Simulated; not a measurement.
## Single-point calculation of BH$_{2}$O$_{2}$F

The run: single-point calculation of BH$_{2}$O$_{2}$F. Method and program: RKS PBE-D4/def2-TZVPP.

The geometry comes from this level: PBE0-D4/def2-TZVP.

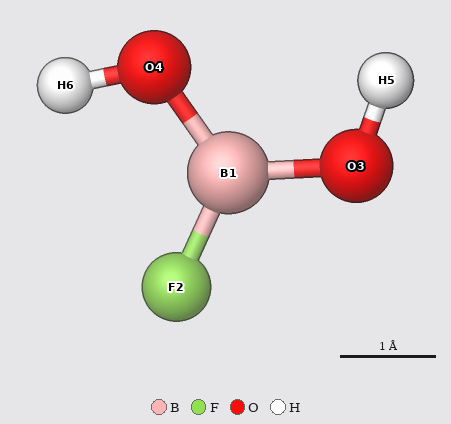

**Figure 1.** The input geometry (ball-and-stick view, seen on its broad side; atoms are numbered from 1 in the order of the input).

Input:
```yaml
crystal:
  periodic: [false, false, false]
  atoms:
    - {symbol: B, position_ang: [0.908568, 0.242948, -0.418610]}
    - {symbol: F, position_ang: [1.259666, -0.936175, 0.094324]}
    - {symbol: O, position_ang: [0.216671, 0.246355, -1.579783]}
    - {symbol: O, position_ang: [1.241977, 1.399241, 0.215971]}
    - {symbol: H, position_ang: [0.004785, 1.133651, -1.877915]}
    - {symbol: H, position_ang: [1.731690, 1.255283, 1.028720]}
basis:
  gaussian: {orbitals: def2-TZVPP}
hamiltonian: {xc: pbe, dispersion: d4}
```

Hardware: 8 threads of Oxide Virtual Turin-like, 27 GiB of memory available, shared host.

Launched with:
```bash
dft run in.yaml --threads 8 --pin off --events-out ev --progress --plain --max-ram 19148MiB
```

What the program printed:
```
Functional definition: PBE
  name "PBE"
  cite "Perdew, Burke & Ernzerhof, Phys. Rev. Lett. 77, 3865 (1996) doi:10.1103/PhysRevLett.77.3865"
  parent pbe
  parameter kappa = 0.804
  parameter beta = 0.06672455060314922
  exchange = pbe_x(kappa = kappa, mu = beta*pi^2/3)
  correlation = pbe_c(beta = beta)
745 factors; their error is unknown
mean field evaluation 1: about -7509.9068 eV, gradient 8.1e1 eV
mean field evaluation 2: about -7483.2712 eV, gradient 1.5e2 eV
mean field evaluation 4: about -7519.7122 eV, gradient 1.0e1 eV
mean field evaluation 8: about -7519.8485 eV, gradient 2.3e-1 eV
mean field evaluation 16: about -7519.8486 eV, gradient 2.0e-5 eV
mean field -7519.84858303 eV, -276.3493382900 hartree, gradient 2.0e-5 eV, S^2 0.000000; 0 other end points of the search recorded, 0 dependent functions left out
reference -7519.84861883 eV, -276.3493396054 hartree; 16, 16 occupied and 136, 136 virtual orbitals, 745 factors
Total energy: -7519.91720296 eV, -276.3518600258 hartree
```

Summary:

- outcome: converged
- total energy: −7519.9172 eV
- mean-field energy: −7519.8486 eV
- dispersion energy: −0.0686 eV
- SCF solution under orbital rotations: stable
- wall time: 1 s (CPU time 3.5 s)
- peak memory: 0.53 GiB
